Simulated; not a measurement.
# Sr4Si: from a guess to a relaxed structure, part 2 of 3

Where does this trial cell of Sr4Si go when cell and atoms are let free?

DFT PBE, scalar-relativistic, plane waves, PAW. The steps go on from the part before.

### Step 3. Rough relaxation on the coarse mesh

input.yaml

```yaml
crystal:
  lattice:
    - [-3.26811205, 3.26811205, 3.26811205]
    - [3.26811205, -3.26811205, 3.26811205]
    - [3.26811205, 3.26811205, -3.26811205]
  atoms:
    - { symbol: Sr, position: [0.0, 0.0, 0.5] }
    - { symbol: Sr, position: [0.0, 0.5, 0.0] }
    - { symbol: Sr, position: [0.5, 0.0, 0.0] }
    - { symbol: Sr, position: [0.5, 0.5, 0.5] }
    - { symbol: Si, position: [0.0, 0.0, 0.0] }
basis:
  ecutwfc: 420
kpoints:
  mp_grid: { grid: [4, 4, 4] }
hamiltonian:
  xc: pbe
scf:
  occupations: { method: gaussian, width: 0.1 }
  lower_state_search: "off"
output:
  forces: true
  stress: true
  eigenvalues: true
relax:
  adjacent_minimum: "off"
  f_tol: 0.04
  max_steps: 70
  cell: { stress_tol: 0.4 }
```

Started as:

```
> dft run input.yaml --threads 1 --pin off --max-ram 2048MiB --backend cpu --events-out ev --progress --plain --runs-dir out
```

Log:

```text
Warning: RAYON_NUM_THREADS=1 ignored (pool sized by the plan → 1); use --threads N
Engine: dft, x86_64-unknown-linux-gnu
Pseudopotentials: kind: paw
Pseudopotential: Sr, paw, valence charge 10, recommended cutoff 420 eV (normal), Sr.paw
Pseudopotential: Si, paw, valence charge 4, recommended cutoff 420 eV (normal), Si.paw
Functional definition: PBE
  parameter kappa = 0.804
  parameter beta = 0.06672455060314922
  exchange = pbe_x(kappa = kappa, mu = beta*pi^2/3)
  correlation = pbe_c(beta = beta)
Crystal: 5 atoms, lattice volume = 139.621 Å³
Basis set: ecut = 420 eV, 2731 PW (Γ), exchange–correlation on 80×80×80 points (8 copies of the dense FFT grid, shifted against one another)
Bands: 27, of which v1, the nominal top of the filled ones, is band 22 counted from 1 (21 counted from 0)
Symmetry: 48 space group operations
Space group: Im-3m (ITA 229), of the structure as read, at distance tolerance 5.2e-5 Å
k-points: 8 of 64
Non-local potential: Sr, projectors of the file, l = 0: 3, l = 1: 2, l = 2: 2
Non-local potential: Si, projectors of the file, l = 0: 2, l = 1: 2, l = 2: 2
PAW form: soft (Blöchl's): semilocal exchange-correlation on the pseudo side does not see the compensation charge
PAW one-centre angular grid: Sr, 110 points (default); XC on 64 Gauss nodes
PAW one-centre angular grid: Si, 110 points (default); XC on 64 Gauss nodes
Initial density: superposition of atomic densities (neutral atoms: chi_scale 0, normalization atom), corrected by the library's trained network
Initial wavefunctions: pseudopotential atomic-orbital guess
Functional: x = pbe(κ = 0.804, μ = 0.2195149727645171), c = pbe(β = 0.06672455060314922)
SCF iter   1: F=—  HF=-14809.592010 eV  |F-HF|=—  |Δ(HF+E_count)|=         —  Δρ=5.41e-3  dr2=1.47e-1  ethr=1.77e-3  ⟨swp⟩=12.0  Hψ=1428  notcnv=0
preconditioner: auto → Resta (q_TF=auto, 2.251 Å⁻¹)  ε∞=2.9  [insulator: Δε(μ)=0.285 eV  Ē_g=13.725 eV  σ=0.100 eV  W_gap=0.83  n_scr=18 (ndim 8)  ℏωp=18.9 eV  f_vac=0.000  D(μ)=0.71/eV (n_scr^D=0)  ε∞_Penn≈2.9]
SCF iter   2: F=—  HF=-14809.557149 eV  |F-HF|=—  |Δ(HF+E_count)|=   3.49e-2  Δρ=1.55e-3  dr2=6.51e-3  ethr=3.34e-4  ⟨swp⟩=2.1  Hψ=343  notcnv=0
SCF iter   3: F=—  HF=-14809.556599 eV  |F-HF|=—  |Δ(HF+E_count)|=   5.50e-4  Δρ=6.35e-4  dr2=5.50e-4  ethr=1.48e-5  ⟨swp⟩=2.0  Hψ=257  notcnv=0
SCF iter   4: F=—  HF=-14809.556741 eV  |F-HF|=—  |Δ(HF+E_count)|=   1.42e-4  Δρ=8.97e-5  dr2=1.77e-5  ethr=1.25e-6  ⟨swp⟩=2.1  Hψ=274  notcnv=0
SCF iter   5: F=—  HF=-14809.556735 eV  |F-HF|=—  |Δ(HF+E_count)|=   6.18e-6  Δρ=1.82e-5  dr2=5.11e-7  ethr=4.03e-8  ⟨swp⟩=2.0  Hψ=301  notcnv=0
SCF iter   6: F=-14809.556735 eV  HF=-14809.556735 eV  |F-HF|=3.79e-9  |Δ(HF+E_count)|=   1.39e-7  Δρ=2.57e-6  dr2=8.12e-9  ethr=2.27e-10  ⟨swp⟩=8.0  Hψ=1166  notcnv=0
SCF 1 converged in 6 iterations: F = -14809.556735 eV  dr2 = 8.12e-9
relax step   1: F+E_penalty+E_count = -14809.55673504 eV  Δ(F+E_penalty+E_count) = +0.000e0 eV  max|allowed force component| = 3.282e-29 eV/Å  Δτ_max = 0.0000 Å  P = +17.702 GPa  Ω = 139.621 Å³  (6 SCF iters, dr2 threshold 1.00e-7 eV, accepted)
Crystal: 5 atoms, lattice volume = 161.052 Å³
Basis set: ecut = 420 eV, 3103 PW (Γ), exchange–correlation on 80×80×80 points (8 copies of the dense FFT grid, shifted against one another)
Initial density: handed on by an earlier stage of this run
Initial wavefunctions: those handed on with the density
iter 1 solved again at ethr=2.81e-4 eV; its pass at ethr=3.10e-3 eV (dr2=1.24e-1 eV) is discarded
SCF iter   1: F=—  HF=-14811.345462 eV  |F-HF|=—  |Δ(HF+E_count)|=         —  Δρ=5.38e-3  dr2=1.29e-1  ethr=2.81e-4  ⟨swp⟩=1.0  Hψ=1237  notcnv=0
preconditioner: auto → Kerker (q_TF=auto, 2.198 Å⁻¹)  [metal: Δε(μ)=0.022 eV  Ē_g=3.243 eV  σ=0.100 eV  W_gap=0.12  n_scr=18 (ndim 8)  ℏωp=10.1 eV  f_vac=0.000  D(μ)=1.94/eV (n_scr^D=12)]
SCF iter   2: F=—  HF=-14811.321215 eV  |F-HF|=—  |Δ(HF+E_count)|=   2.42e-2  Δρ=2.71e-3  dr2=3.13e-2  ethr=2.81e-4  ⟨swp⟩=1.9  Hψ=230  notcnv=0
SCF iter   3: F=—  HF=-14811.314585 eV  |F-HF|=—  |Δ(HF+E_count)|=   6.63e-3  Δρ=5.88e-4  dr2=6.88e-4  ethr=7.12e-5  ⟨swp⟩=2.9  Hψ=363  notcnv=0
SCF iter   4: F=—  HF=-14811.314581 eV  |F-HF|=—  |Δ(HF+E_count)|=   4.33e-6  Δρ=1.25e-4  dr2=5.08e-5  ethr=1.56e-6  ⟨swp⟩=2.2  Hψ=322  notcnv=0
SCF iter   5: F=—  HF=-14811.314565 eV  |F-HF|=—  |Δ(HF+E_count)|=   1.65e-5  Δρ=4.07e-5  dr2=3.47e-6  ethr=1.15e-7  ⟨swp⟩=2.8  Hψ=366  notcnv=0
SCF iter   6: F=-14811.314565 eV  HF=-14811.314565 eV  |F-HF|=3.22e-8  |Δ(HF+E_count)|=   5.37e-7  Δρ=1.00e-5  dr2=1.84e-7  ethr=1.14e-9  ⟨swp⟩=8.6  Hψ=1135  notcnv=0
SCF 2 converged in 6 iterations: F = -14811.314565 eV  dr2 = 1.84e-7
relax step   2: F+E_penalty+E_count = -14811.31456517 eV  Δ(F+E_penalty+E_count) = -1.758e0 eV  max|allowed force component| = 1.146e-29 eV/Å  Δτ_max = 0.0000 Å  P = +9.344 GPa  Ω = 161.052 Å³  energy of the carried Pulay correction = -1.086e-3 eV  (6 SCF iters, dr2 threshold 5.00e-7 eV, accepted)
Crystal: 5 atoms, lattice volume = 184.571 Å³
Basis set: ecut = 420 eV, 3559 PW (Γ), exchange–correlation on 80×80×80 points (8 copies of the dense FFT grid, shifted against one another)
iter 1 solved again at ethr=3.23e-4 eV; its pass at ethr=3.10e-3 eV (dr2=1.42e-1 eV) is discarded
SCF iter   1: F=—  HF=-14812.281418 eV  |F-HF|=—  |Δ(HF+E_count)|=         —  Δρ=4.65e-3  dr2=1.45e-1  ethr=3.23e-4  ⟨swp⟩=1.0  Hψ=1193  notcnv=0
preconditioner: auto → Kerker (q_TF=auto, 2.148 Å⁻¹)  [metal: Δε(μ)=0.060 eV  Ē_g=3.095 eV  σ=0.100 eV  W_gap=0.32  n_scr=42 (ndim 8)  ℏωp=9.5 eV  f_vac=0.000  D(μ)=2.73/eV (n_scr^D=12)]
SCF iter   2: F=—  HF=-14812.258238 eV  |F-HF|=—  |Δ(HF+E_count)|=   2.32e-2  Δρ=2.36e-3  dr2=3.76e-2  ethr=3.23e-4  ⟨swp⟩=1.9  Hψ=228  notcnv=0
preconditioner: auto → Resta (q_TF=auto, 2.148 Å⁻¹)  ε∞=10.1  [insulator: Δε(μ)=0.133 eV  Ē_g=3.147 eV  σ=0.100 eV  W_gap=0.52  n_scr=42 (ndim 8)  ℏωp=9.5 eV  f_vac=0.000  D(μ)=2.81/eV (n_scr^D=12)  ε∞_Penn≈10.1]
SCF iter   3: F=—  HF=-14812.251768 eV  |F-HF|=—  |Δ(HF+E_count)|=   6.47e-3  Δρ=5.79e-4  dr2=1.24e-3  ethr=8.54e-5  ⟨swp⟩=2.0  Hψ=266  notcnv=0
SCF iter   4: F=—  HF=-14812.251768 eV  |F-HF|=—  |Δ(HF+E_count)|=   5.05e-7  Δρ=1.04e-4  dr2=2.16e-5  ethr=2.82e-6  ⟨swp⟩=3.0  Hψ=407  notcnv=0
SCF iter   5: F=—  HF=-14812.251776 eV  |F-HF|=—  |Δ(HF+E_count)|=   8.65e-6  Δρ=3.00e-5  dr2=2.34e-6  ethr=4.90e-8  ⟨swp⟩=2.0  Hψ=398  notcnv=0
SCF iter   6: F=-14812.251777 eV  HF=-14812.251777 eV  |F-HF|=3.68e-8  |Δ(HF+E_count)|=   3.41e-7  Δρ=7.02e-6  dr2=1.03e-7  ethr=1.14e-9  ⟨swp⟩=9.2  Hψ=1107  notcnv=0
SCF 3 converged in 6 iterations: F = -14812.251777 eV  dr2 = 1.03e-7
relax step   3: F+E_penalty+E_count = -14812.25177667 eV  Δ(F+E_penalty+E_count) = -9.372e-1 eV  max|allowed force component| = 9.677e-30 eV/Å  Δτ_max = 0.0000 Å  P = +3.936 GPa  Ω = 184.571 Å³  energy of the carried Pulay correction = -2.114e-3 eV  (6 SCF iters, dr2 threshold 5.00e-7 eV, accepted)
Crystal: 5 atoms, lattice volume = 206.445 Å³
Basis set: ecut = 420 eV, 4093 PW (Γ), exchange–correlation on 80×80×80 points (8 copies of the dense FFT grid, shifted against one another)
iter 1 solved again at ethr=2.31e-4 eV; its pass at ethr=3.10e-3 eV (dr2=1.02e-1 eV) is discarded
SCF iter   1: F=—  HF=-14812.586943 eV  |F-HF|=—  |Δ(HF+E_count)|=         —  Δρ=3.44e-3  dr2=1.02e-1  ethr=2.31e-4  ⟨swp⟩=1.0  Hψ=1167  notcnv=0
preconditioner: auto → Resta (q_TF=auto, 2.109 Å⁻¹)  ε∞=9.9  [insulator: Δε(μ)=0.136 eV  Ē_g=3.001 eV  σ=0.100 eV  W_gap=0.64  n_scr=42 (ndim 8)  ℏωp=9.0 eV  f_vac=0.000  D(μ)=4.34/eV (n_scr^D=18)  ε∞_Penn≈9.9]
SCF iter   2: F=—  HF=-14812.569881 eV  |F-HF|=—  |Δ(HF+E_count)|=   1.71e-2  Δρ=1.45e-3  dr2=1.47e-2  ethr=2.31e-4  ⟨swp⟩=2.0  Hψ=253  notcnv=0
SCF iter   3: F=—  HF=-14812.568300 eV  |F-HF|=—  |Δ(HF+E_count)|=   1.58e-3  Δρ=5.31e-4  dr2=1.19e-3  ethr=3.35e-5  ⟨swp⟩=2.0  Hψ=256  notcnv=0
SCF iter   4: F=—  HF=-14812.568336 eV  |F-HF|=—  |Δ(HF+E_count)|=   3.58e-5  Δρ=8.40e-5  dr2=1.72e-5  ethr=2.71e-6  ⟨swp⟩=2.9  Hψ=375  notcnv=0
SCF iter   5: F=—  HF=-14812.568401 eV  |F-HF|=—  |Δ(HF+E_count)|=   6.53e-5  Δρ=2.37e-5  dr2=1.85e-6  ethr=3.90e-8  ⟨swp⟩=2.0  Hψ=394  notcnv=0
SCF iter   6: F=-14812.568401 eV  HF=-14812.568401 eV  |F-HF|=5.87e-8  |Δ(HF+E_count)|=   3.23e-7  Δρ=6.28e-6  dr2=1.03e-7  ethr=1.14e-9  ⟨swp⟩=9.0  Hψ=1052  notcnv=0
SCF 4 converged in 6 iterations: F = -14812.568401 eV  dr2 = 1.03e-7
relax step   4: F+E_penalty+E_count = -14812.56840128 eV  Δ(F+E_penalty+E_count) = -3.166e-1 eV  max|allowed force component| = 3.968e-29 eV/Å  Δτ_max = 0.0000 Å  P = +0.946 GPa  Ω = 206.445 Å³  energy of the carried Pulay correction = -2.947e-3 eV  (6 SCF iters, dr2 threshold 5.00e-7 eV, accepted)
Crystal: 5 atoms, lattice volume = 216.583 Å³
Basis set: ecut = 420 eV, 4189 PW (Γ), exchange–correlation on 80×80×80 points (8 copies of the dense FFT grid, shifted against one another)
iter 1 solved again at ethr=3.63e-5 eV; its pass at ethr=3.10e-3 eV (dr2=1.60e-2 eV) is discarded
SCF iter   1: F=—  HF=-14812.598449 eV  |F-HF|=—  |Δ(HF+E_count)|=         —  Δρ=1.31e-3  dr2=1.59e-2  ethr=3.63e-5  ⟨swp⟩=1.8  Hψ=1145  notcnv=0
preconditioner: auto → Kerker (q_TF=auto, 2.092 Å⁻¹)  [metal: Δε(μ)=0.083 eV  Ē_g=2.995 eV  σ=0.100 eV  W_gap=0.44  n_scr=42 (ndim 8)  ℏωp=8.7 eV  f_vac=0.000  D(μ)=5.24/eV (n_scr^D=42)]
SCF iter   2: F=—  HF=-14812.596299 eV  |F-HF|=—  |Δ(HF+E_count)|=   2.15e-3  Δρ=6.74e-4  dr2=4.26e-3  ethr=3.62e-5  ⟨swp⟩=1.8  Hψ=227  notcnv=0
SCF iter   3: F=—  HF=-14812.595721 eV  |F-HF|=—  |Δ(HF+E_count)|=   5.77e-4  Δρ=2.07e-4  dr2=2.71e-4  ethr=9.69e-6  ⟨swp⟩=2.0  Hψ=257  notcnv=0
SCF iter   4: F=—  HF=-14812.595738 eV  |F-HF|=—  |Δ(HF+E_count)|=   1.64e-5  Δρ=4.00e-5  dr2=6.27e-6  ethr=6.17e-7  ⟨swp⟩=2.1  Hψ=283  notcnv=0
SCF iter   5: F=—  HF=-14812.595740 eV  |F-HF|=—  |Δ(HF+E_count)|=   2.23e-6  Δρ=1.45e-5  dr2=5.81e-7  ethr=1.14e-9  ⟨swp⟩=8.9  Hψ=1091  notcnv=0
SCF iter   6: F=-14812.595740 eV  HF=-14812.595740 eV  |F-HF|=7.11e-9  |Δ(HF+E_count)|=   2.12e-7  Δρ=4.20e-6  dr2=3.27e-8  ethr=1.14e-9  ⟨swp⟩=4.9  Hψ=753  notcnv=0
SCF 5 converged in 6 iterations: F = -14812.595740 eV  dr2 = 3.27e-8
relax step   5: F+E_penalty+E_count = -14812.59574031 eV  Δ(F+E_penalty+E_count) = -2.734e-2 eV  max|allowed force component| = 3.313e-29 eV/Å  Δτ_max = 0.0000 Å  P = -0.036 GPa  Ω = 216.583 Å³  energy of the carried Pulay correction = -3.299e-3 eV  (6 SCF iters, dr2 threshold 5.00e-7 eV, accepted)
Basis set: ecut = 420 eV, 4189 PW (Γ), exchange–correlation on 90×90×90 points (8 copies of the dense FFT grid, shifted against one another)
Initial wavefunctions: pseudopotential atomic-orbital guess (no wavefunctions were taken with the density)
iter 1 solved again at ethr=2.23e-7 eV; its pass at ethr=3.10e-3 eV (dr2=9.82e-5 eV) is discarded
SCF iter   1: F=—  HF=-14812.612009 eV  |F-HF|=—  |Δ(HF+E_count)|=         —  Δρ=2.44e-4  dr2=2.81e-5  ethr=2.23e-7  ⟨swp⟩=4.8  Hψ=1969  notcnv=0
preconditioner: auto → Kerker (q_TF=auto, 2.092 Å⁻¹)  [metal: Δε(μ)=0.065 eV  Ē_g=3.022 eV  σ=0.100 eV  W_gap=0.35  n_scr=42 (ndim 8)  ℏωp=8.7 eV  f_vac=0.000  D(μ)=5.17/eV (n_scr^D=42)]
SCF iter   2: F=—  HF=-14812.612140 eV  |F-HF|=—  |Δ(HF+E_count)|=   1.30e-4  Δρ=1.31e-4  dr2=7.70e-6  ethr=6.38e-8  ⟨swp⟩=2.0  Hψ=276  notcnv=0
SCF iter   3: F=—  HF=-14812.612182 eV  |F-HF|=—  |Δ(HF+E_count)|=   4.27e-5  Δρ=4.26e-6  dr2=1.39e-8  ethr=1.75e-8  ⟨swp⟩=3.0  Hψ=411  notcnv=0
SCF iter   4: F=—  HF=-14812.612323 eV  |F-HF|=—  |Δ(HF+E_count)|=   1.40e-4  Δρ=6.14e-7  dr2=5.70e-10  ethr=7.27e-12  ⟨swp⟩=8.5  Hψ=1103  notcnv=0
SCF iter   5: F=-14812.612323 eV  HF=-14812.612323 eV  |F-HF|=1.82e-11  |Δ(HF+E_count)|=  6.84e-10  Δρ=1.28e-7  dr2=7.91e-11  ethr=1.30e-12  ⟨swp⟩=2.9  Hψ=726  notcnv=0
SCF 6 converged in 5 iterations: F = -14812.612323 eV  dr2 = 7.91e-11
relax step   6: F+E_penalty+E_count = -14812.61232254 eV  Δ(F+E_penalty+E_count) = -1.658e-2 eV  max|allowed force component| = 4.102e-29 eV/Å  Δτ_max = 0.0000 Å  P = +0.043 GPa  Ω = 216.583 Å³  stress off target by 4.30e-2 GPa  SCF on the basis re-selected at this cell (its energy is not comparable with the rows above)  (5 SCF iters)
basis re-selected at this cell: Δ(F+E_penalty+E_count) = -1.658e-2 eV, ΔP = +0.079 GPa vs the last step (what re-selecting the basis moved, of the pressure what is left beyond the Pulay correction that the steps carried, after the strain that the cell walked since its last selection, with what the two solves' SCF thresholds leave and, on support functions, any second-order correction that the steps lacked; it is no measure of the basis error at this ecutwfc). The dense FFT grid was sized anew with the basis: this SCF ran on 45×45×45 points, the steps before it on 40×40×40, so part of this shift can come from that change (see relax.cell in the input reference). This SCF's stress stands 4.30e-2 GPa from its target on what of the cell is left free (relax.cell.stress_tol is 4.00e-1 GPa) and its largest allowed force component is 4.10e-29 eV/Å (relax.f_tol is 4.00e-2 eV/Å): within both
SCF converged after 5 iterations
Free energy (F): -14812.612323 eV
Harris-Foulkes:  -14812.612323 eV  (|F-HF|=1.82e-11)
Internal energy: -14812.586488 eV  (E = F + TS)
E sigma→0 (E₀):  -14812.599405 eV
Entropy (-TS):   -0.025834 eV (-5.167 meV/atom)
Fermi energy:    5.701490 eV
--- Per-component energies (eV) ---
  E_band       = -505.647860
  E_kinetic    = 1011.715501
  E_local      = -3075.066329  (includes V_loc(G=0)·N_el)
  E_nonlocal   = 834.462241
  E_hartree    = 787.713633
  E_xc         = -742.985089
  E_vxc        = -687.638851  (∫ρ·V_xc dr)
  E_paw        = -11291.033483  (= ΣΔE_a)
  E_vpaw       = -164.547382  (= ΣTr[D̂ρ^β])
  E_aug_tail   = 0.000002  (compensation charges beyond the density's cutoff)
  E_ewald      = -2337.392965
  E_smearing   = -0.025834  (= −TS)
  E_closure    = -0.000000  (closes the sum)
  Σ components = -14812.612323   (vs F -14812.612323, Δ=0.00e0)
--- Forces (eV/Å), atoms counted from 1 ---
  atom   1  Sr     0.00000000    -0.00000000    -0.00000000
  atom   2  Sr     0.00000000    -0.00000000     0.00000000
  atom   3  Sr     0.00000000    -0.00000000    -0.00000000
  atom   4  Sr     0.00000000     0.00000000     0.00000000
  atom   5  Si    -0.00000000     0.00000000    -0.00000000
  max |Σ_I F_I| component: 1.31e-28 eV/Å
--- Stress (GPa, compression-positive) ---
        0.043050       0.000000       0.000000
        0.000000       0.043050      -0.000000
       -0.000000       0.000000       0.043050
  P = ⅓ Tr σ = 0.0430 GPa (0.430 kbar)
--- Band table (eV; the first three rows and the last of 8) ---
  k-point 0: bands = ["-30.6506", "-30.6051", "-30.6051", "-30.6051", "-12.8520", "-12.8520", "-12.8520", "-12.7702", "-12.7702", "-12.7702", "-12.5051", "-12.5051", "-12.4838", "-12.4838", "-12.4838", "-12.3261", "-1.2853", "3.2266", "5.1809", "5.1809", "5.2474", "5.2474", "5.2474", "6.5065", "6.5065", "6.5131", "6.5131"]
  k-point 1: bands = ["-30.6439", "-30.6117", "-30.6052", "-30.6052", "-12.8380", "-12.8367", "-12.8010", "-12.7554", "-12.7507", "-12.7214", "-12.5556", "-12.5299", "-12.5295", "-12.5216", "-12.4699", "-12.3622", "-1.1000", "3.3254", "4.5846", "4.6549", "4.7879", "5.4875", "5.8548", "6.4506", "6.4717", "6.7693", "6.7776"]
  k-point 2: bands = ["-30.6278", "-30.6277", "-30.6053", "-30.6053", "-12.8274", "-12.8262", "-12.7196", "-12.7096", "-12.6823", "-12.6739", "-12.6168", "-12.6094", "-12.5927", "-12.5761", "-12.4297", "-12.4258", "-0.8883", "3.1632", "4.2917", "4.6418", "4.6812", "5.3963", "6.2897", "6.3586", "6.5129", "6.9200", "7.1546"]
  k-point 7: bands = ["-30.6275", "-30.6275", "-30.6275", "-30.5833", "-12.8974", "-12.8974", "-12.7730", "-12.7730", "-12.7730", "-12.7624", "-12.5330", "-12.5330", "-12.5330", "-12.3983", "-12.3983", "-12.3983", "-0.5122", "3.3764", "3.3764", "3.3764", "5.5618", "5.5618", "5.6594", "5.6594", "5.6594", "7.2437", "7.2437"]
--- Relaxed structure (5 steps of the walk, 5 accepted, 1 SCFs on fresh bases) ---
  F+E_penalty+E_count = -14812.61232254 eV   max|allowed force component| = 4.102e-29 eV/Å   (the final SCF, on the basis selected at the relaxed cell)
  cell:  # Å, volume = 216.5831 Å³
    - [-3.783161038061586, 3.783161038061586, 3.783161038061586]
    - [3.783161038061586, -3.783161038061586, 3.783161038061586]
    - [3.783161038061586, 3.783161038061586, -3.783161038061586]
  atoms:
    - { symbol: Sr, position: [0.0, 0.0, 0.49999999999999994] }
    - { symbol: Sr, position: [0.0, 0.49999999999999994, 0.0] }
    - { symbol: Sr, position: [0.49999999999999994, 0.0, 0.0] }
    - { symbol: Sr, position: [0.49999999999999994, 0.49999999999999994, 0.49999999999999994] }
    - { symbol: Si, position: [-4.616258867572371e-35, 3.4081741001011514e-34, 2.5536751182313935e-34] }
```

Wall time 6.6 s (1 thread of Intel Xeon 6975P-C (Granite Rapids), shared host); peak memory 0.46 GiB.

Relaxation path:

| step | E - E(step 1) (eV/cell) | largest force component (eV/Å) | pressure (GPa) | volume (Å³) |
| --- | --- | --- | --- | --- |
| 1 | 0.0000 | 0.0000 | 17.70 | 139.62 |
| 2 | -1.7578 | 0.0000 | 9.34 | 161.05 |
| 3 | -2.6950 | 0.0000 | 3.94 | 184.57 |
| 4 | -3.0117 | 0.0000 | 0.95 | 206.44 |
| 5 | -3.0390 | 0.0000 | -0.04 | 216.58 |
| 6 | -3.0556 | 0.0000 | 0.04 | 216.58 |

Step 1 is the start. Step 6 repeats the geometry before it on a plane-wave basis chosen anew for that cell, so its energy need not be comparable with the rows above.

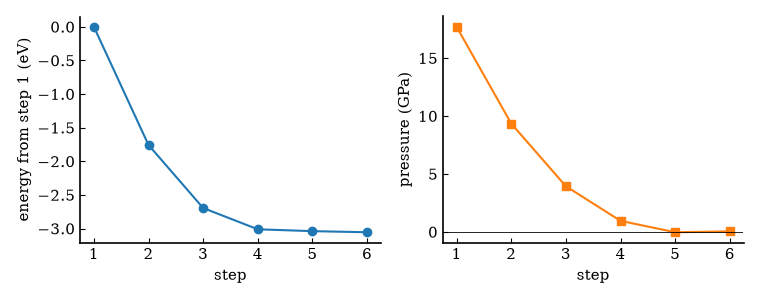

Energy and pressure along the relaxation.

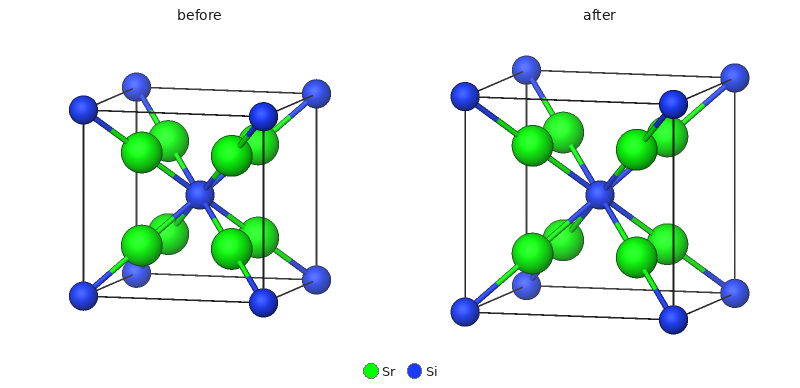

The structure before (left) and after (right) the relaxation, drawn at the same scale.

Lengths and angles in the start's conventional setting:

|  | before | after | change |
| --- | --- | --- | --- |
| a (Å) | 6.536 | 7.566 | +15.8 % |
| b (Å) | 6.536 | 7.566 | +15.8 % |
| c (Å) | 6.536 | 7.566 | +15.8 % |
| volume (Å³/atom) | 27.92 | 43.32 | +55.1 % |
| shortest distance (Å) | 2.830 | 3.276 | +15.8 % |
| space group (0.01 Å) | Im-3m | Im-3m | same |

The run keeps the 48 symmetry operations of the start, so it could not have lowered the symmetry.

(Continued in part 3 of 3.)
